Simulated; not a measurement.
## CaSe (Fm-3m): from the cell to its phonons

How does CaSe (Fm-3m) vibrate, and is this structure a minimum?

Main program and level: unnamed code; DFT PBE, scalar-relativistic, plane waves, PAW.

The database entry behind the starting cell differs from later determinations by our own check (0.1 to 0.3 % short, probably kX units), so it need not match the best structure at ambient conditions.

**1. The structure**

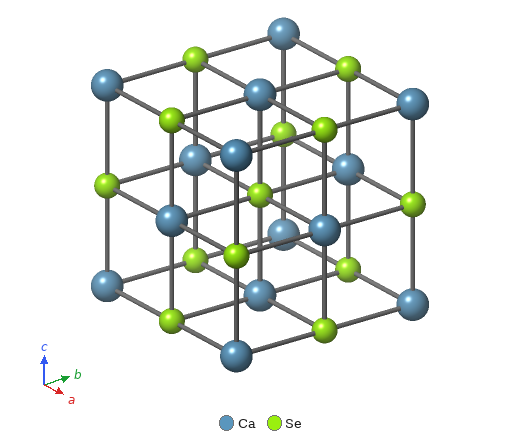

The cell as given, from a free direction (calcium blue, selenium green). This picture shows the conventional cell, with its axes. Some periodic images of atoms are drawn too.

**2. Relaxation**

Harmonic phonons are second derivatives at a point where the forces vanish, and they are wanted at zero stress, so atoms and cell are relaxed first.

Input file input.yaml:

```yaml
crystal:
  lattice:
    - [0.0, 2.956, 2.956]
    - [2.956, 0.0, 2.956]
    - [2.956, 2.956, 0.0]
  atoms:
    - { symbol: Ca, position: [0.0, 0.0, 0.0] }
    - { symbol: Se, position: [0.5, 0.5, 0.5] }
kpoints:
  mp_grid: { grid: [8, 8, 8] }
hamiltonian:
  xc: pbe
scf:
  occupations: { method: gaussian, width: 0.02 }
output:
  forces: true
  stress: true
  eigenvalues: true
relax:
  adjacent_minimum: "off"
  f_tol: 0.005
  max_steps: 80
  cell: { stress_tol: 0.05 }
```

On the command line:

```console
dft run input.yaml --threads 4 --pin off --max-ram 7168MiB --backend cpu --events-out ev --progress --plain --runs-dir out
```

Numbers of over 12 decimals in the logs are rounded to 6 here.

The log of the run:

```text
Engine: dft, aarch64-unknown-linux-gnu
Pseudopotentials: kind: paw
Pseudopotential: Ca, paw, valence charge 10, recommended cutoff 420 eV (normal), Ca.paw
Pseudopotential: Se, paw, valence charge 16, recommended cutoff 420 eV (normal), Se.paw
Functional definition: PBE
  parameter kappa = 0.804
  parameter beta = 0.066725
  exchange = pbe_x(kappa = kappa, mu = beta*pi^2/3)
  correlation = pbe_c(beta = beta)
Crystal: 2 atoms, lattice volume = 51.659 Å³
Basis set: ecut = 420 eV, 965 PW (Γ), exchange–correlation on 60×60×60 points (8 copies of the dense FFT grid, shifted against one another)
Bands: 17, of which v1, the nominal top of the filled ones, is band 13 counted from 1 (12 counted from 0)
Symmetry: 48 space group operations
Space group: Fm-3m (ITA 225), of the structure as read, at distance tolerance 3.7e-5 Å
k-points: 29 of 512
Non-local potential: Ca, projectors of the file, l = 0: 3, l = 1: 2, l = 2: 2
Non-local potential: Se, projectors of the file, l = 0: 2, l = 1: 2, l = 2: 3, l = 3: 1
PAW form: soft (Blöchl's): semilocal exchange-correlation on the pseudo side does not see the compensation charge
PAW one-centre angular grid: Ca, 110 points (default); XC on 64 Gauss nodes
PAW one-centre angular grid: Se, 590 points (default); XC on 64 Gauss nodes
Initial density: superposition of atomic densities (neutral atoms: chi_scale 0, normalization atom), corrected by the library's trained network
Initial wavefunctions: pseudopotential atomic-orbital guess
Functional: x = pbe(κ = 0.804, μ = 0.219515), c = pbe(β = 0.066725)
SCF iter   1: F=—  HF=-7289.998744 eV  |F-HF|=—  |Δ(HF+E_count)|=         —  Δρ=5.42e-4  dr2=1.51e-4  ethr=1.77e-3  ⟨swp⟩=7.5  Hψ=2916  notcnv=0
preconditioner: auto → none  [insulator: Δε(μ)=2.020 eV  Ē_g=8.905 eV  σ=0.020 eV  W_gap=1.00  n_scr=14 (ndim 8)  ℏωp=14.6 eV  f_vac=0.000  D(μ)=0.00/eV (n_scr^D=0)  ε∞_Penn≈3.7]
SCF iter   2: F=—  HF=-7289.998671 eV  |F-HF|=—  |Δ(HF+E_count)|=   7.28e-5  Δρ=3.28e-4  dr2=1.05e-4  ethr=5.82e-7  ⟨swp⟩=2.1  Hψ=1126  notcnv=0
SCF iter   3: F=—  HF=-7289.998685 eV  |F-HF|=—  |Δ(HF+E_count)|=   1.38e-5  Δρ=2.33e-4  dr2=4.03e-5  ethr=4.03e-7  ⟨swp⟩=2.0  Hψ=961  notcnv=0
SCF iter   4: F=—  HF=-7289.998674 eV  |F-HF|=—  |Δ(HF+E_count)|=   1.08e-5  Δρ=5.66e-5  dr2=1.33e-6  ethr=1.55e-7  ⟨swp⟩=2.8  Hψ=800  notcnv=0
iter 5 did not close the SCF: its close was put off for the readings that it lacked (scf_convergence_deferred on its scf_iter line)
SCF iter   5: F=-7289.998675 eV  HF=-7289.998675 eV  |F-HF|=5.31e-8  |Δ(HF+E_count)|=   1.15e-6  Δρ=7.07e-6  dr2=3.36e-8  ethr=5.12e-9  ⟨swp⟩=2.0  Hψ=685  notcnv=0
SCF iter   6: F=-7289.998675 eV  HF=-7289.998675 eV  |F-HF|=9.03e-9  |Δ(HF+E_count)|=   1.35e-8  Δρ=3.03e-6  dr2=9.73e-9  ethr=1.29e-10  ⟨swp⟩=2.0  Hψ=1776  notcnv=0
SCF 1 converged in 6 iterations: F = -7289.998675 eV  dr2 = 9.73e-9
  greatest PAW one-centre occupation: 1.000 electrons in one spin orbital (limit 2), on the Se atom at site 1 (counted from 0), in its partial waves of l = 2
relax step   1: F+E_penalty+E_count = -7289.99867511 eV  Δ(F+E_penalty+E_count) = +0.000e0 eV  max|allowed force component| = 1.430e-30 eV/Å  Δτ_max = 0.0000 Å  P = +1.170 GPa  Ω = 51.659 Å³  (6 SCF iters, dr2 threshold 1.00e-7 eV, accepted)
Crystal: 2 atoms, lattice volume = 53.330 Å³
Basis set: ecut = 420 eV, 1037 PW (Γ), exchange–correlation on 60×60×60 points (8 copies of the dense FFT grid, shifted against one another)
Initial density: handed on by an earlier stage of this run
Initial wavefunctions: those handed on with the density
iter 1 solved again at ethr=1.34e-5 eV; its pass at ethr=3.10e-3 eV (dr2=3.50e-3 eV) is discarded
SCF iter   1: F=—  HF=-7290.003662 eV  |F-HF|=—  |Δ(HF+E_count)|=         —  Δρ=1.73e-3  dr2=3.49e-3  ethr=1.34e-5  ⟨swp⟩=1.2  Hψ=3081  notcnv=0
preconditioner: auto → none  [insulator: Δε(μ)=2.160 eV  Ē_g=8.848 eV  σ=0.020 eV  W_gap=1.00  n_scr=14 (ndim 8)  ℏωp=14.4 eV  f_vac=0.003  D(μ)=0.00/eV (n_scr^D=0)  ε∞_Penn≈3.6]
SCF iter   2: F=—  HF=-7290.002454 eV  |F-HF|=—  |Δ(HF+E_count)|=   1.21e-3  Δρ=7.42e-4  dr2=3.17e-4  ethr=1.34e-5  ⟨swp⟩=2.6  Hψ=834  notcnv=0
SCF iter   3: F=—  HF=-7290.002388 eV  |F-HF|=—  |Δ(HF+E_count)|=   6.60e-5  Δρ=3.22e-4  dr2=4.98e-5  ethr=1.22e-6  ⟨swp⟩=2.0  Hψ=870  notcnv=0
SCF iter   4: F=—  HF=-7290.002399 eV  |F-HF|=—  |Δ(HF+E_count)|=   1.10e-5  Δρ=6.27e-5  dr2=2.75e-6  ethr=1.91e-7  ⟨swp⟩=2.2  Hψ=650  notcnv=0
SCF iter   5: F=-7290.002400 eV  HF=-7290.002400 eV  |F-HF|=6.38e-8  |Δ(HF+E_count)|=   5.30e-7  Δρ=1.39e-5  dr2=5.02e-8  ethr=7.69e-10  ⟨swp⟩=2.9  Hψ=2058  notcnv=0
SCF 2 converged in 5 iterations: F = -7290.002400 eV  dr2 = 5.02e-8
relax step   2: F+E_penalty+E_count = -7290.00239964 eV  Δ(F+E_penalty+E_count) = -3.725e-3 eV  max|allowed force component| = 8.875e-31 eV/Å  Δτ_max = 0.0000 Å  P = -0.401 GPa  Ω = 53.330 Å³  energy of the carried Pulay correction = -6.947e-5 eV  (5 SCF iters, dr2 threshold 2.00e-7 eV, accepted)
Crystal: 2 atoms, lattice volume = 52.893 Å³
iter 1 solved again at ethr=9.31e-7 eV; its pass at ethr=3.10e-3 eV (dr2=2.42e-4 eV) is discarded
SCF iter   1: F=—  HF=-7290.003069 eV  |F-HF|=—  |Δ(HF+E_count)|=         —  Δρ=4.39e-4  dr2=2.26e-4  ethr=9.31e-7  ⟨swp⟩=2.0  Hψ=2934  notcnv=0
preconditioner: auto → none  [insulator: Δε(μ)=2.069 eV  Ē_g=8.802 eV  σ=0.020 eV  W_gap=1.00  n_scr=14 (ndim 8)  ℏωp=14.4 eV  f_vac=0.000  D(μ)=0.00/eV (n_scr^D=0)  ε∞_Penn≈3.7]
SCF iter   2: F=—  HF=-7290.002988 eV  |F-HF|=—  |Δ(HF+E_count)|=   8.11e-5  Δρ=1.90e-4  dr2=1.96e-5  ethr=8.71e-7  ⟨swp⟩=2.0  Hψ=808  notcnv=0
SCF iter   3: F=—  HF=-7290.002986 eV  |F-HF|=—  |Δ(HF+E_count)|=   1.52e-6  Δρ=8.17e-5  dr2=3.03e-6  ethr=7.54e-8  ⟨swp⟩=2.1  Hψ=856  notcnv=0
SCF iter   4: F=-7290.002986 eV  HF=-7290.002986 eV  |F-HF|=4.51e-8  |Δ(HF+E_count)|=   3.61e-7  Δρ=1.44e-5  dr2=1.49e-7  ethr=7.69e-10  ⟨swp⟩=2.9  Hψ=1894  notcnv=0
SCF 3 converged in 4 iterations: F = -7290.002986 eV  dr2 = 1.49e-7
relax step   3: F+E_penalty+E_count = -7290.00298640 eV  Δ(F+E_penalty+E_count) = -5.868e-4 eV  max|allowed force component| = 1.972e-30 eV/Å  Δτ_max = 0.0000 Å  P = -0.014 GPa  Ω = 52.893 Å³  energy of the carried Pulay correction = -5.154e-5 eV  (4 SCF iters, dr2 threshold 2.00e-7 eV, accepted)
Initial wavefunctions: pseudopotential atomic-orbital guess (no wavefunctions were taken with the density)
iter 1 solved again at ethr=4.53e-7 eV; its pass at ethr=3.10e-3 eV (dr2=1.18e-4 eV) is discarded
SCF iter   1: F=—  HF=-7289.999843 eV  |F-HF|=—  |Δ(HF+E_count)|=         —  Δρ=5.75e-4  dr2=5.14e-6  ethr=4.53e-7  ⟨swp⟩=2.3  Hψ=3985  notcnv=0
preconditioner: auto → none  [insulator: Δε(μ)=2.086 eV  Ē_g=8.819 eV  σ=0.020 eV  W_gap=1.00  n_scr=14 (ndim 8)  ℏωp=14.4 eV  f_vac=0.001  D(μ)=0.00/eV (n_scr^D=0)  ε∞_Penn≈3.7]
SCF iter   2: F=—  HF=-7290.002268 eV  |F-HF|=—  |Δ(HF+E_count)|=   2.43e-3  Δρ=2.87e-4  dr2=1.35e-6  ethr=1.98e-8  ⟨swp⟩=2.0  Hψ=620  notcnv=0
SCF iter   3: F=—  HF=-7290.002895 eV  |F-HF|=—  |Δ(HF+E_count)|=   6.27e-4  Δρ=1.24e-4  dr2=1.95e-7  ethr=5.19e-9  ⟨swp⟩=2.4  Hψ=733  notcnv=0
SCF iter   4: F=—  HF=-7290.003035 eV  |F-HF|=—  |Δ(HF+E_count)|=   1.41e-4  Δρ=1.18e-5  dr2=4.52e-9  ethr=7.50e-10  ⟨swp⟩=2.6  Hψ=867  notcnv=0
SCF iter   5: F=—  HF=-7290.003037 eV  |F-HF|=—  |Δ(HF+E_count)|=   1.21e-6  Δρ=1.20e-6  dr2=4.36e-10  ethr=1.74e-11  ⟨swp⟩=2.0  Hψ=867  notcnv=0
SCF iter   6: F=-7290.003037 eV  HF=-7290.003037 eV  |F-HF|=1.91e-11  |Δ(HF+E_count)|=   6.31e-9  Δρ=1.37e-7  dr2=1.27e-11  ethr=1.00e-12  ⟨swp⟩=4.0  Hψ=2259  notcnv=0
SCF 4 converged in 6 iterations: F = -7290.003037 eV  dr2 = 1.27e-11
relax step   4: F+E_penalty+E_count = -7290.00303664 eV  Δ(F+E_penalty+E_count) = -5.024e-5 eV  max|allowed force component| = 1.315e-30 eV/Å  Δτ_max = 0.0000 Å  P = -0.015 GPa  Ω = 52.893 Å³  stress off target by 1.46e-2 GPa  SCF on the basis re-selected at this cell (its energy is not comparable with the rows above)  (6 SCF iters)
basis re-selected at this cell: Δ(F+E_penalty+E_count) = -5.024e-5 eV, ΔP = -0.000 GPa vs the last step (what re-selecting the basis moved, of the pressure what is left beyond the Pulay correction that the steps carried, after the strain that the cell walked since its last selection, with what the two solves' SCF thresholds leave and, on support functions, any second-order correction that the steps lacked; it is no m [...]
SCF converged after 6 iterations
Free energy (F): -7290.003037 eV
Harris-Foulkes:  -7290.003037 eV  (|F-HF|=1.91e-11)
Internal energy: -7290.003037 eV  (E = F + TS)
E sigma→0 (E₀):  -7290.003037 eV
Fermi energy:    7.868066 eV
--- Per-component energies (eV) ---
  E_band       = -517.367874
  E_kinetic    = 398.050074
  E_local      = -3232.189946  (includes V_loc(G=0)·N_el)
  E_nonlocal   = -533.225045
  E_hartree    = 1482.951725
  E_xc         = -243.012487
  E_vxc        = -271.445579  (∫ρ·V_xc dr)
  E_paw        = -2769.062059  (= ΣΔE_a)
  E_vpaw       = 155.539609  (= ΣTr[D̂ρ^β])
  E_aug_tail   = -0.000590  (compensation charges beyond the density's cutoff)
  E_ewald      = -2393.514709
  E_smearing   = -0.000000  (= −TS)
  E_closure    = 0.000000  (closes the sum)
  Σ components = -7290.003037   (vs F -7290.003037, Δ=0.00e0)
--- Forces (eV/Å), atoms counted from 1 ---
  atom   1  Ca    -0.00000000     0.00000000     0.00000000
  atom   2  Se    -0.00000000     0.00000000     0.00000000
  max |Σ_I F_I| component: 1.53e-29 eV/Å
--- Stress (GPa, compression-positive) ---
       -0.014610      -0.000000      -0.000000
       -0.000000      -0.014610      -0.000000
       -0.000000       0.000000      -0.014610
  P = ⅓ Tr σ = -0.0146 GPa (-0.146 kbar)
--- Band table (eV; the first three rows and the last of 29) ---
  k-point 0: bands = [... 9 lower, -4.8962, 6.8262, 6.8262, 6.8262, 10.0559, 10.5437, 10.5437, 10.5437]
  k-point 1: bands = [... 9 lower, -4.8090, 6.0771, 6.5985, 6.5985, 10.4067, 10.7484, 10.7484, 11.0606]
  k-point 2: bands = [... 9 lower, -4.5882, 4.8735, 6.1579, 6.1579, 10.5372, 11.2484, 11.2484, 12.4340]
  k-point 28: bands = [... 9 lower, -4.2628, 4.8977, 4.8977, 5.2041, 11.2098, 11.2098, 12.0139, 12.4772]
--- Relaxed structure (3 steps of the walk, 3 accepted, 1 SCFs on fresh bases) ---
  F+E_penalty+E_count = -7290.00303664 eV   max|allowed force component| = 1.315e-30 eV/Å   (the final SCF, on the basis selected at the relaxed cell)
  cell:  # Å, volume = 52.8934 Å³
    - [0, 2.979366, 2.979366]
    - [2.979366, 0, 2.979366]
    - [2.979366, 2.979366, 0]
  atoms:
    - { symbol: Ca, position: [0, 0, 0] }
    - { symbol: Se, position: [0.500000, 0.500000, 0.500000] }
```

It took 1.7 s on 4 threads of Arm Neoverse V2, shared host; peak memory 0.34 GiB.

Step by step:

```csv
step,energy less that of the first step (eV),largest force component (eV/Å),pressure (GPa),volume (Å³)
1,0.0000,0.0000,1.17,51.66
2,-0.0037,0.0000,-0.40,53.33
3,-0.0043,0.0000,-0.01,52.89
4*,-0.0044,0.0000,-0.01,52.89
```

Relaxation steps marked * repeat the geometry before them on a plane-wave basis chosen anew for their cell, so energy and pressure can jump there.

The run keeps the 48 symmetry operations that it works with, so distortions that break them were not tested.

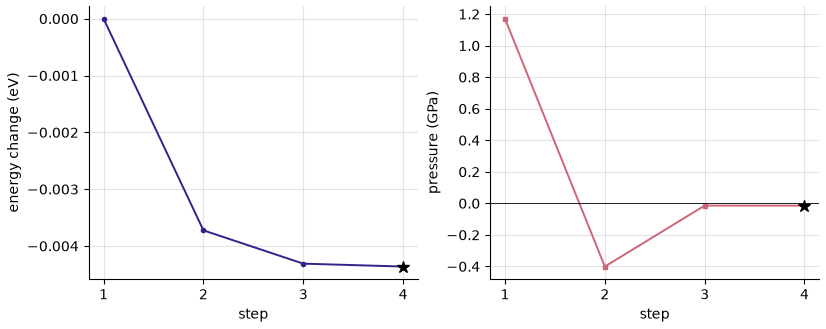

Energy and pressure along the relaxation. Stars mark steps on a basis chosen anew.

```csv
"conventional cell, symmetrised",before,after,change
a (Å),5.912,5.959,+0.8 %
b (Å),5.912,5.959,+0.8 %
c (Å),5.912,5.959,+0.8 %
volume (Å³/atom),25.83,26.45,+2.4 %
```

Final coordinates:

```xyz
2
Lattice="0.0000 2.9794 2.9794 2.9794 0.0000 2.9794 2.9794 2.9794 0.0000" Properties=species:S:1:pos:R:3 pbc="T T T"
Ca    0.0000    0.0000    0.0000
Se    2.9794    2.9794    2.9794
```

Numbers from this step:

```yaml
pressure: -0.01461 GPa
gap_on_the_k_mesh: 2.084 eV
volume_per_atom: 26.45 Å³
direct_gap_on_mesh: 2.996 eV
```

In this step the volume went from 25.83 to 26.45 Å³/atom.

**3. Relaxing to small forces for the phonons**

Phonons need a cell at rest on their own settings, so the relaxation is repeated with tight tolerances on forces and stress on the k mesh and occupations of the first response run.

input.yaml, the sections that differ from step 2:

```yaml
crystal:
  lattice:
    - [0.0, 2.9793658347, 2.9793658347]
    - [2.9793658347, 0.0, 2.9793658347]
    - [2.9793658347, 2.9793658347, 0.0]
  atoms:
    - { symbol: Ca, position: [0.0, 0.0, 0.0] }
    - { symbol: Se, position: [0.5, 0.5, 0.5] }
scf:
  occupations: { method: fixed }
relax:
  adjacent_minimum: "off"
  f_tol: 0.001
  max_steps: 60
  cell: { stress_tol: 0.01 }
# kpoints, hamiltonian, output: as in step 2
```

The log of the run:

```text
[...]
Crystal: 2 atoms, lattice volume = 52.893 Å³
Basis set: ecut = 420 eV, 1037 PW (Γ), exchange–correlation on 60×60×60 points (8 copies of the dense FFT grid, shifted against one another)
Bands: 17, of which v1, the nominal top of the filled ones, is band 13 counted from 1 (12 counted from 0)
Symmetry: 48 space group operations
[...]
k-points: 29 of 512
[...]
k-point 28: bands = [... 9 lower, -4.2590, 4.9013, 4.9013, 5.2077, 11.2148, 11.2148, 12.0196, 12.4833]
--- Relaxed structure (2 steps of the walk, 2 accepted, 1 SCFs on fresh bases) ---
[...]
cell:  # Å, volume = 52.8721 Å³
    - [0, 2.978966, 2.978966]
    - [2.978966, 0, 2.978966]
    - [2.978966, 2.978966, 0]
  atoms:
    - { symbol: Ca, position: [0, 0, 0] }
    - { symbol: Se, position: [0.5, 0.5, 0.5] }
[key lines of the parts left out:]
SCF converged after 5 iterations
Free energy (F): -7290.003036 eV
Fermi energy:    6.830708 eV
P = ⅓ Tr σ = 0.0047 GPa (0.047 kbar)
```

Elapsed: 1.2 s, on 4 threads; peak memory 0.34 GiB.

Little changed from the start: no atom moved by 0.005 Å and no cell edge by 0.1 %.

This step gave:

```yaml
pressure: 0.004668 GPa
gap_on_the_k_mesh: 2.083 eV
volume_per_atom: 26.44 Å³
direct_gap_on_mesh: 2.995 eV
```

The forces vanish by symmetry and the pressure is 0.005 GPa, within the tolerances set. The cell now holds 26.44 Å³/atom.

(Part 1 of 2 ends here.)

[Logs are printed without paths, hosts, clocks, repeated set-up lines and the standing remarks that a program may print on its own settings, such as how far it seeks lower states.]

[Hosts, paths, dates, database ids (printed as entryN), source tags and the programs' standing remarks are cut or masked in the printed files.]
